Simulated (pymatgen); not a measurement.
# Two forms of MoF₅ told apart by their powder lines

MoF₅ is shown here in two structures: monoclinic C2/c with a = 8.524 Å, b = 5.951 Å, c = 7.811 Å and β = 115.9°, and monoclinic P2₁/c with a = 5.048 Å, b = 9.714 Å, c = 7.792 Å and β = 112.7°; both cells were computed by DFT. Both patterns are computed, not measured: kinematic X-ray intensities for Cu Kα₁ radiation (1.5406 Å) from 2° to 35°, with the atoms at rest and neutral spherical atoms. Lines under 0.5 % of the strongest are left out.

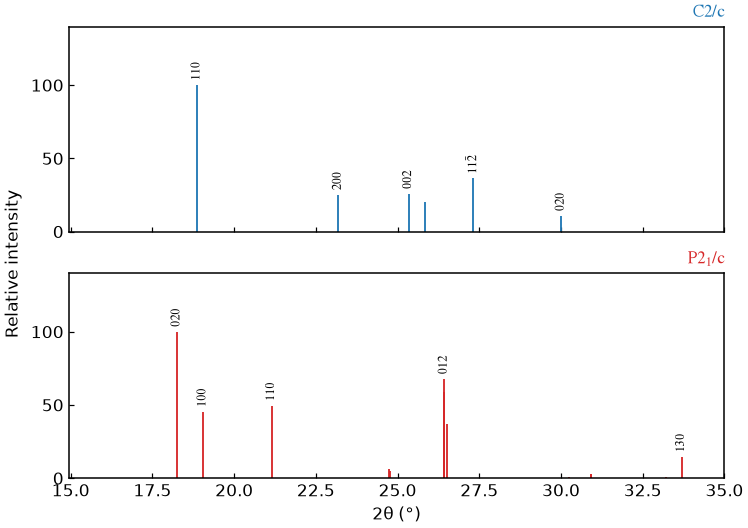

A line at 27.30° (36 %) points to C2/c: P2₁/c has none within 0.6° of it. A line at 18.25° (100 %) points to P2₁/c: C2/c has none within 0.6° of it. The C2/c form takes 14.8 Å³ an atom, the P2₁/c form 14.7 Å³. The simulation doesn't tell which of the two is stable.

Wall times of the underlying runs (pymatgen, X-ray powder pattern, MoF5): 2 runs, 1.3 s each, on 1 thread of Arm Neoverse V2, shared host.
